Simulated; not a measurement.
# Atoms in BaZrO₃

BaZrO₃, tetragonal, space group I4/mcm (No. 140), a = 5.897 Å and c = 8.380 Å. This is the relaxed structure, by PBEsol.

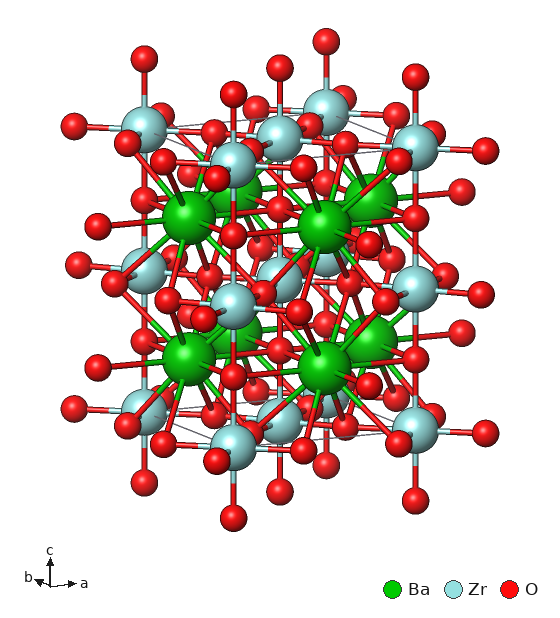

Atoms beyond the cell are drawn where they complete the neighbours of those inside.

Each Ba has twelve O neighbours, eight at 2.82–2.95 Å and four at 3.10 Å, at the corners of a distorted cuboctahedron. Around each Zr lie six O, at the corners of a regular octahedron, 2.09–2.10 Å away. The BaO₁₂ cuboctahedra share faces and corners with one another. The ZrO₆ octahedra share corners with one another. Each O is bound to four Ba and two Zr. Taken together, the bonds run through the whole crystal in three dimensions.

The conventional cell holds 4 formula units in 291.4 Å³, which makes a density of 6.30 g/cm³. BaZrO₃ normally takes another structure (Pm3̄m).

Cost of the run (cell relaxation, PBEsol, BaZrO3, 10 atoms, k-mesh 7×7×7, cutoff 420 eV): 68 s of wall time on 2 threads of Arm Neoverse V2, shared host.
